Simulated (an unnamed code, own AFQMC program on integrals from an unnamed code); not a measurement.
# SiNH₂ (doublet): quantum Monte Carlo beside coupled cluster as a fragment species, def2-TZVP, part 2 of 2

unnamed code, Gaussian basis, and an in-house AFQMC program on its integrals; all values are calculated; def2-TZVP, frozen cores. Earlier steps stand in the parts before.

## 10. CCSD(T) on UHF

Input file in.yaml:

```yaml
crystal:
  periodic: [false, false, false]
  atoms:
    - {symbol: N, position_ang: [-1.114763, 0.264518, -0.300196]}
    - {symbol: Si, position_ang: [-0.071066, -1.087908, -0.477145]}
    - {symbol: H, position_ang: [-1.960915, 0.415675, -0.845409]}
    - {symbol: H, position_ang: [-0.970255, 1.022315, 0.363750]}
basis:
  gaussian: {orbitals: def2-TZVPP}
magnetization: {spin_polarized: true, initial_magnetization: 1}
correlation: {method: ccsd_t, electrons: outside_noble_gas}
```

Launch:

```bash
> dft run in.yaml --threads 1 --pin off --events-out ev --progress --plain --max-ram 24576MiB --backend cuda --devices 0, --max-vram 18GiB
```

The log of the run, shortened:

```text
Functional definition: HF
  name "HF"
  cite "Fock, Z. Phys. 61, 126 (1930) doi:10.1007/BF01340294"
  parent pbe
[...]
595 factors; integrals over basis functions are off by at most 1.3e-3 eV
[...]
mean field -9375.74673837 eV, -344.5523375257 hartree, gradient 1.9e-6 eV, S^2 0.779648; 7 other end points of the search recorded, 0 dependent functions left out
determinant -9375.74673837 eV, -344.5523375257 hartree, with singles and doubles -9384.49830224 eV, -344.8739515660 hartree
determinant -9374.86309998 eV, -344.5198644137 hartree, with singles and doubles -9383.57386565 eV, -344.8399791477 hartree
6 core orbitals not correlated: weight in the atoms' cores, before any rotation towards them, 1.000 or more for the frozen orbitals, at most 0.000 for the correlated occupied ones
reference -9375.74673837 eV, -344.5523375257 hartree; 6, 5 occupied and 89, 90 virtual orbitals, 595 factors
second order -8.04571809 eV of doubles, -0.00000000 eV of singles
cycle   1  -8.64376328 eV  change   -5.3e-1 eV  update   2.1e-2
[...]
cycle  10  -8.66462266 eV  change    5.7e-7 eV  update   3.6e-6
perturbative correction -0.35866525 eV, -0.0131807049 hartree
Total energy: -9384.77002628 eV, -344.8839372404 hartree
```

It took 23 s on 1 × NVIDIA H100 80GB HBM3 with 1 thread of AMD EPYC 7R13 (Zen 3), shared host; peak host memory 1.7 GiB.

From the report: ⟨S²⟩ of the determinant 0.780 (pure doublet: 0.75); correlation -9.0233 eV; T1 0.019; largest double amplitude 0.08.

## 11. CCSD(T) on UHF

in.yaml: that of step 10 with these lines changed.

```diff
@@ -8,3 +8,3 @@
 basis:
-  gaussian: {orbitals: def2-TZVPP}
+  gaussian: {orbitals: "def2-QZVPP.json"}
 magnetization: {spin_polarized: true, initial_magnetization: 1}
```

Launched as before.

The log of the run, shortened:

```text
Functional definition: HF
  name "HF"
  cite "Fock, Z. Phys. 61, 126 (1930) doi:10.1007/BF01340294"
  parent pbe
[...]
1112 factors; integrals over basis functions are off by at most 5.8e-4 eV
[...]
mean field -9376.05678407 eV, -344.5637314950 hartree, gradient 2.4e-6 eV, S^2 0.780701; 7 other end points of the search recorded, 0 dependent functions left out
determinant -9376.05678407 eV, -344.5637314950 hartree, with singles and doubles -9385.39659011 eV, -344.9069630362 hartree
determinant -9375.19123114 eV, -344.5319230116 hartree, with singles and doubles -9384.49651421 eV, -344.8738858571 hartree
6 core orbitals not correlated: weight in the atoms' cores, before any rotation towards them, 1.000 or more for the frozen orbitals, at most 0.000 for the correlated occupied ones
reference -9376.05678407 eV, -344.5637314950 hartree; 6, 5 occupied and 175, 176 virtual orbitals, 1112 factors
second order -8.63471053 eV of doubles, -0.00000000 eV of singles
cycle   1  -9.10547611 eV  change   -8.4e-1 eV  update   2.6e-2
[...]
cycle  10  -9.14034452 eV  change    1.2e-6 eV  update   4.3e-6
perturbative correction -0.40376478 eV, -0.0148380820 hartree
Total energy: -9385.60089337 eV, -344.9144710425 hartree
```

Wall time 26 s (1 × NVIDIA H100 80GB HBM3 with 1 thread of AMD EPYC 7R13 (Zen 3), shared host); peak host memory 1.7 GiB.

From the report: ⟨S²⟩ of the determinant 0.781 (pure doublet: 0.75); correlation -9.5441 eV; T1 0.019; largest double amplitude 0.07.

## 12. Phaseless AFQMC, CISD trial on UHF

It reads the integrals that the CCSD(T) run on this determinant wrote.

Launch:

```bash
> afqmc ham --method phaseless --trial cisd --walkers 2600 --populations 20 --least-time 60 --time-step 0.005 --steps-per-block 50 --equilibration-blocks 28 --max-blocks 4000 --target-error 0.0002 --factor-cut 1e-05 --start spin_pure --seed 1888 --release-times 0.24,0.51,0.99,1.62,2.4 --release-step 0.03 --release-every 3 --taylor-order 6
```

The log of the run:

```text
orbitals 74  electrons 6 5  factors 512 of 516
reference energy -344.55048391 Eh
CCSD correlation -0.31212249 Eh in 11 cycles, weight of the determinant in the CISD state 0.8695
energy of the start -344.860920 Eh
 block  time / (1/Eh)  mean weight  energy / Eh
     1     0.250  0.9999  -344.859352
     2     0.500  1.0000  -344.863999
     3     0.750  1.0004  -344.867138
     4     1.000  0.9997  -344.869510
     5     1.250  1.0005  -344.870863
     6     1.500  0.9997  -344.872969
     7     1.750  0.9996  -344.874336
     8     2.000  1.0002  -344.873723
     9     2.250  1.0000  -344.873160
    10     2.500  0.9999  -344.874390
    11     2.750  0.9995  -344.875133
    13     3.250  0.9999  -344.873900
    15     3.750  0.9995  -344.876430
    17     4.250  0.9999  -344.876904
    19     4.750  0.9999  -344.875900
    21     5.250  0.9996  -344.873779
    23     5.750  1.0000  -344.875136
    25     6.250  0.9999  -344.875701
    27     6.750  0.9997  -344.875832
    29     7.250  0.9998  -344.875783
    31     7.750  1.0002  -344.875432
    33     8.250  0.9999  -344.876334
    35     8.750  0.9997  -344.877235
    37     9.250  1.0001  -344.876866
    39     9.750  0.9998  -344.878487
    41    10.250  1.0001  -344.874790
    43    10.750  1.0001  -344.876872
    45    11.250  1.0001  -344.876216
    47    11.750  1.0000  -344.876585
    49    12.250  0.9998  -344.875302
    51    12.750  0.9999  -344.875681
    53    13.250  0.9997  -344.874607
    55    13.750  0.9999  -344.874729
    57    14.250  1.0000  -344.874252
    59    14.750  1.0003  -344.876188
    61    15.250  0.9999  -344.876045
    63    15.750  1.0008  -344.875786
    65    16.250  1.0001  -344.875817
    67    16.750  0.9999  -344.877231
    69    17.250  1.0004  -344.876574
    71    17.750  1.0002  -344.875298
    73    18.250  0.9999  -344.876890
    75    18.750  1.0003  -344.877772
    77    19.250  0.9998  -344.876302
    79    19.750  1.0006  -344.877609
    81    20.250  0.9997  -344.877565
    83    20.750  0.9993  -344.876611
    85    21.250  0.9995  -344.876225
    87    21.750  1.0001  -344.869589
    89    22.250  0.9999  -344.878207
    91    22.750  1.0003  -344.876293
    93    23.250  1.0000  -344.874928
    95    23.750  1.0003  -344.879336
error from the spread of 20 populations
released: time / (1/Eh)  energy / Eh  error  mean overlap
  0.24  -344.876735  0.000185  0.9939
  0.51  -344.876806  0.000148  0.9912
  0.99  -344.876827  0.000169  0.9810
  1.62  -344.876886  0.000219  0.9745
  2.40  -344.877017  0.000219  0.9658
energy -344.876257 +/- 0.000209 Eh
```

Energy -9384.5610 ± 0.0057 eV. Caveats: constraint bias not in the error.

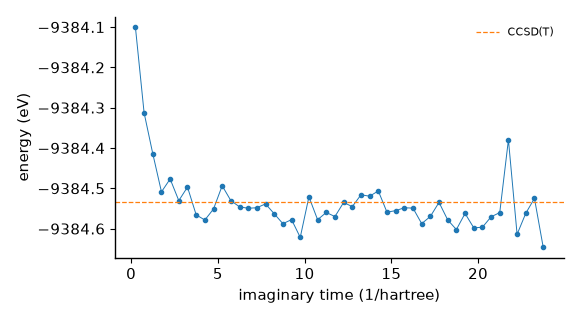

Block energies along the walk.

## 13. Phaseless AFQMC, single-determinant trial on UHF

It reads the integrals that the CCSD(T) run on this determinant wrote.

Launch:

```bash
> afqmc ham --method phaseless --trial hf --walkers 2600 --populations 20 --least-time 40 --time-step 0.005 --steps-per-block 20 --equilibration-blocks 112 --max-blocks 4000 --target-error 0.001 --factor-cut 1e-05 --start spin_pure --seed 9044 --taylor-order 6
```

The log of the run:

```text
orbitals 74  electrons 6 5  factors 512 of 516
reference energy -344.55048391 Eh
CCSD correlation -0.31212249 Eh in 11 cycles, weight of the determinant in the CISD state 0.8695
energy of the start -344.550890 Eh
 block  time / (1/Eh)  mean weight  energy / Eh
     1     0.100  1.0017  -344.640408
     2     0.200  1.0021  -344.698993
     3     0.300  1.0024  -344.736420
     4     0.400  1.0018  -344.764316
     5     0.500  1.0013  -344.784652
     6     0.600  1.0012  -344.801301
     7     0.700  1.0009  -344.816071
     8     0.800  1.0008  -344.819252
     9     0.900  1.0014  -344.826303
    10     1.000  1.0005  -344.835179
    13     1.300  0.9999  -344.845503
    19     1.900  1.0001  -344.859473
    25     2.500  1.0001  -344.874693
    31     3.100  1.0000  -344.877146
    37     3.700  0.9996  -344.873695
    43     4.300  0.9999  -344.871253
    49     4.900  1.0004  -344.870696
    55     5.500  0.9991  -344.869324
    61     6.100  0.9996  -344.874774
    67     6.700  0.9998  -344.877510
    73     7.300  0.9996  -344.876288
    79     7.900  0.9996  -344.872570
    85     8.500  0.9996  -344.864875
    91     9.100  1.0005  -344.866832
    97     9.700  0.9995  -344.871796
   103    10.300  0.9998  -344.867428
   109    10.900  1.0003  -344.890920
   115    11.500  1.0001  -344.882359
   121    12.100  1.0000  -344.880637
   127    12.700  0.9997  -344.876282
   133    13.300  1.0005  -344.877738
   139    13.900  1.0000  -344.872512
   145    14.500  1.0001  -344.871200
   151    15.100  1.0004  -344.877530
   157    15.700  0.9997  -344.875061
   163    16.300  0.9999  -344.882673
   169    16.900  1.0001  -344.883035
   175    17.500  1.0004  -344.878667
   181    18.100  0.9999  -344.869929
   187    18.700  1.0004  -344.876617
   193    19.300  1.0002  -344.870769
   199    19.900  0.9996  -344.872088
   205    20.500  1.0000  -344.876742
   211    21.100  0.9998  -344.877321
   217    21.700  1.0008  -344.885382
   223    22.300  0.9999  -344.873581
   229    22.900  0.9996  -344.876703
   235    23.500  1.0000  -344.883836
   241    24.100  0.9997  -344.881280
   247    24.700  0.9995  -344.876961
   253    25.300  1.0004  -344.882152
   259    25.900  1.0002  -344.879730
   265    26.500  0.9996  -344.886943
   271    27.100  1.0002  -344.880224
error from the spread of 20 populations
energy -344.878099 +/- 0.000985 Eh
```

Energy -9384.6111 ± 0.0268 eV. Caveats: constraint bias not in the error.

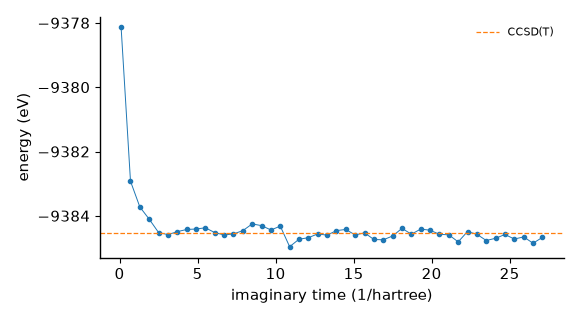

Block energies along the walk.

## 14. Free-projection AFQMC, CISD trial on UHF

It reads the integrals that the CCSD(T) run on this determinant wrote.

Launch:

```bash
> afqmc ham --method free --trial cisd --walkers 2600 --time-step 0.03 --max-blocks 4000 --target-error 0.0004 --factor-cut 1e-05 --seed 8860 --times 0,0.21,0.42,0.81,1.2,1.8,2.4,3 --taylor-order 8
```

The log of the run:

```text
orbitals 74  electrons 6 5  factors 512 of 516
reference energy -344.55048391 Eh
CCSD correlation -0.31212249 Eh in 11 cycles, weight of the determinant in the CISD state 0.8695
repeat  energy at the last time / Eh  error
    10  -344.876916  0.000355
    20  -344.876807  0.000267
    30  -344.876974  0.000213
time / (1/Eh)  energy / Eh  error  mean overlap
  0.00  -344.862733  0.000085  1.1506
  0.21  -344.870147  0.000092  1.1495
  0.42  -344.872944  0.000098  1.1477
  0.81  -344.874779  0.000099  1.1495
  1.20  -344.875654  0.000121  1.1489
  1.80  -344.876335  0.000164  1.1497
  2.40  -344.876762  0.000200  1.1465
  3.00  -344.877054  0.000222  1.1436
energy -344.877054 +/- 0.000222 Eh
```

Hardware: 1 × NVIDIA H100 80GB HBM3 with 2 threads of AMD EPYC 7R13 (Zen 3), shared host.

Energy -9384.5827 ± 0.0060 eV. The run doesn't count as converged. Caveats: remainder of the start not in the error; start not forgotten.

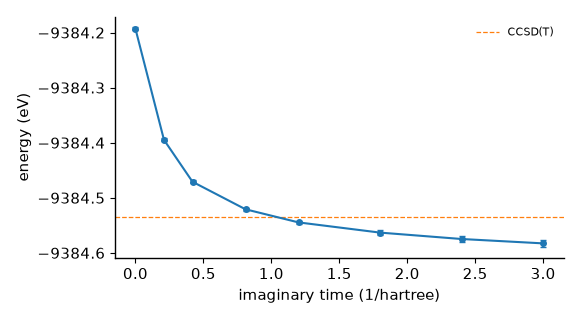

Energy against projection time, with error bars.

## 15. All levels side by side

On the UHF determinant, counted from CCSDT(Q) (a yardstick, not exact):

```
                                                              level  energy (eV)  from CCSDT(Q) (kJ/mol)  statistical error (kJ/mol)
                                                                 HF   -9375.6963                  +856.9                                     
                                                                MP2   -9383.5461                   +99.5                                     
                                                               CCSD   -9384.1896                   +37.4                                     
                                                            CCSD(T)   -9384.5343                    +4.1                                     
                                                           CCSDT(Q)   -9384.5769                     0.0                                     
              Phaseless AFQMC, CISD trial, step 0.005, 2600 walkers   -9384.5610                    +1.5                         0.5
Phaseless AFQMC, single-determinant trial, step 0.005, 2600 walkers   -9384.6111                    -3.3                         2.6
```

The functionals' totals stand on their own zeros and serve differences with other points: PBE -9393.989 eV; r2SCAN -9398.162 eV; PBE0 -9394.720 eV; B3LYP -9400.451 eV; wB97M-V -9398.660 eV; B2PLYP -9395.322 eV.

## 16. What came out

The summary covers parts 1 to 2.

| quantity | value |
| --- | --- |
| CCSD(T) on UHF from CCSDT(Q) | +4.1 kJ/mol |
| Phaseless AFQMC, CISD trial on UHF from CCSDT(Q) | +1.5 ± 0.5 kJ/mol |
| Phaseless AFQMC, single-determinant trial on UHF from CCSDT(Q) | -3.3 ± 2.6 kJ/mol |

What this shows: On UHF the phaseless walk with the CISD trial lies +1.5 kJ/mol from CCSDT(Q), within three error bars. Error bars are statistical and leave out the constraint, the time step and what remains of the start.
